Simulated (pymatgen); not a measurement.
# CrSe₂ in two crystal structures

CrSe₂ is shown here in two structures: trigonal P3̄m1 with a = 3.528 Å and c = 5.773 Å, and cubic Fd3̄m with a = 10.058 Å; both cells were computed by DFT. Both X-ray powder patterns were calculated from the crystal structure from 2° to 20° for X-rays of 0.4138 Å (kinematic theory, neutral, spherical atoms, the atoms at rest). Lines under 1 % of the strongest are left out.

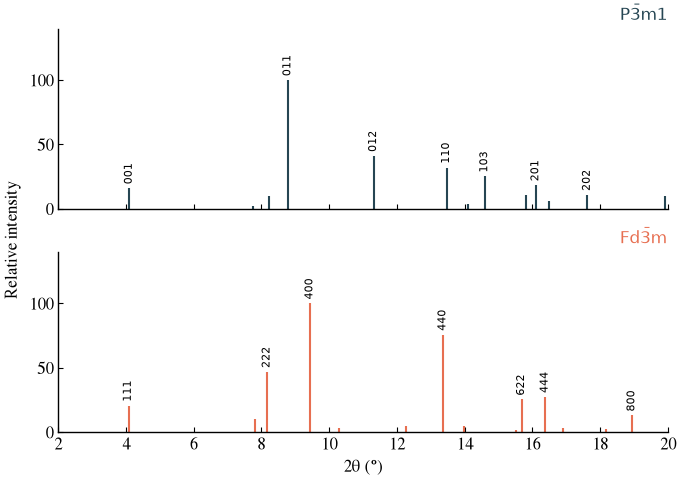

A line at 8.79° (100 %) points to P3̄m1: Fd3̄m has none within 0.6° of it. A line at 9.44° (100 %) points to Fd3̄m: P3̄m1 has none within 0.6° of it. The P3̄m1 form takes 20.7 Å³ an atom, the Fd3̄m form 21.2 Å³. The simulation doesn't tell which of the two is stable.

Measured cost of the runs behind these results (pymatgen, X-ray powder pattern, CrSe2): 2 runs, 1.9 s each, on 1 thread of Arm Neoverse V1, shared host.
